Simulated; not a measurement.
# CuHO (triplet): inputs that go wrong

2 inputs are run for CuHO (triplet) as typed; the log has to tell whether the result can be used and what must change.

The runs use an electronic-structure code, Gaussian basis; the settings change from run to run.

21 further runs of the same task are left out: 3 for a known fault of the program, 8 that didn't finish, 10 set aside as unsound or not needed.

### Step 1. The geometry

The geometry is a PBE0/def2-TZVP stationary point (not a proven minimum) of the parent state, kept for this charge and spin.

3 atoms, charge 0, spin multiplicity 3.

Atoms are counted from 1 here; the program's logs count them from 0.

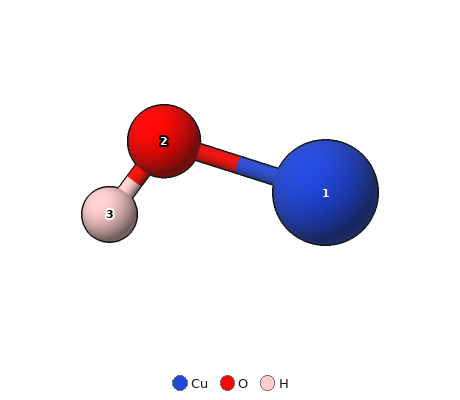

The structure; copper blue, oxygen red, hydrogen pink; atoms are numbered from 1 in the order of the file.

### Step 2. Input 1

in.yaml reads:

```yaml
crystal:
  periodic: [false, false, false]
  atoms:
    - {symbol: Cu, position_ang: [0.000000, 0.014661, 0.380674]}
    - {symbol: O, position_ang: [0.000000, -0.107274, -1.400192]}
    - {symbol: H, position_ang: [0.000000, 0.778503, -1.774019]}
basis:
  gaussian: {orbitals: def2-SVP, fitting: {mean_field: def2-universal-jkfit}}
magnetization: {spin_polarized: false, initial_magnetization: 2}
correlation: {method: mp4, electrons: all}
```

The run is started by

```sh
dft run in.yaml --threads 1 --pin off --events-out ev --progress --plain --max-ram 2393MiB
```

The program printed:

```text
Error: YAML parse error: error: line 10 column 23: unknown variant `mp4`, expected one of mp2, rpa, ccsd, ccsd_t, bccd, bccd_t, ccsdt, ccsdt_q, ccsdt_q_b, ccsdtq, fci, sc_nevpt2, fic_nevpt4_sd, fic_mrcisd_q, fic_mrcisd_q_relaxed
  --> <input>:10:23
   |
 8 |   gaussian: {orbitals: def2-SVP, fitting: {mean_field: def2-universal-jkfit}}
 9 | magnetization: {spin_polarized: false, initial_magnetization: 2}
10 | correlation: {method: mp4, electrons: all}
   |                       ^ unknown variant `mp4`, expected one of mp2, rpa, ccsd, ccsd_t, bccd, bccd_t, ccsdt, ccsdt_q, ccsdt_q_b, ccsdtq, fci, sc_nevpt2, fic_nevpt4_sd, fic_mrcisd_q, fic_mrcisd_q_relaxed
```

Run time: 0.03 s. Hardware: 1 thread of Arm Neoverse V2, shared host.

What is wrong: The run was refused. The method's name isn't one that the program knows. Cure: name one from the list in the message.

### Step 3. Input 2

in.yaml reads:

```yaml
crystal:
  periodic: [false, false, false]
  atoms:
    - {symbol: Cu, position_ang: [0.000000, 0.014661, 0.380674]}
    - {symbol: O, position_ang: [0.000000, -0.107274, -1.400192]}
    - {symbol: H, position_ang: [0.000000, 0.778503, -1.774019]}
basis:
  gaussian: {orbitals: def2-SVP}
magnetization: {spin_polarized: false, initial_magnetization: 2}
correlation: {active_space: {window: {electrons: 2, orbitals: 1}}}
scf: {lower_state_search: full}
```

Launched as before.

The program printed:

```text
Functional definition: HF
  name "HF"
  cite "Fock, Z. Phys. 61, 126 (1930) doi:10.1007/BF01340294"
  parent pbe
  exchange = exact_x
  correlation = 0
528 factors; integrals over basis functions are off by at most 7.4e-4 eV
mean field evaluation 1: about -46635.9289 eV, gradient 4.5e1 eV
mean field evaluation 2: about -46636.0507 eV, gradient 4.5e1 eV
mean field evaluation 4: about -46639.1290 eV, gradient 1.6e1 eV
mean field evaluation 8: about -46639.7337 eV, gradient 1.7e0 eV
mean field evaluation 16: about -46639.7535 eV, gradient 1.8e-6 eV
mean field evaluation 32: about -46641.8862 eV, gradient 6.8e-2 eV
mean field evaluation 64: about -46641.8862 eV, gradient 4.3e-3 eV
mean field evaluation 96: about -46640.3559 eV, gradient 1.4e1 eV
mean field evaluation 128: about -46638.1368 eV, gradient 1.2e-1 eV
mean field evaluation 160: about -46638.2351 eV, gradient 1.2e0 eV
mean field evaluation 192: about -46641.8862 eV, gradient 1.1e-1 eV
mean field evaluation 224: about -46638.0687 eV, gradient 3.2e0 eV
mean field evaluation 256: about -46641.8855 eV, gradient 9.9e-1 eV
mean field evaluation 288: about -46641.8068 eV, gradient 3.1e0 eV
mean field evaluation 320: about -46617.1897 eV, gradient 1.1e2 eV
mean field evaluation 352: about -46605.2434 eV, gradient 4.4e1 eV
mean field evaluation 384: about -46639.7535 eV, gradient 2.7e-6 eV
mean field evaluation 416: about -46639.7535 eV, gradient 8.5e-7 eV
mean field -46641.88624730 eV, -1714.0577045821 hartree, gradient 5.3e-6 eV, S^2 2.000000; 25 other end points of the search recorded, 0 dependent functions left out
reference -46641.88624730 eV, -1714.0577045821 hartree; 20, 18 occupied and 30, 32 virtual orbitals, 528 factors
Error: 2 electrons in 1 orbitals form no window around the highest filled level of the reference
```

Run time: 5 s. Hardware: 1 thread of Arm Neoverse V2, shared host.

Diagnosis: The run stopped with an error. The active window can't be built from these electrons and orbitals. Fix: choose counts that fit the spin, the electrons and the basis.

### Step 4. How the runs ended

```csv
input,level,ended,cause,time
1,'mp4'/def2-SVP,refused,the method's name isn't one that the program knows,0.03 s
2,"CASSCF(2,1)/def2-SVP",stopped by an error,the active window can't be built from these electrons and orbitals,5 s
```

1 refused, 1 stopped by an error.
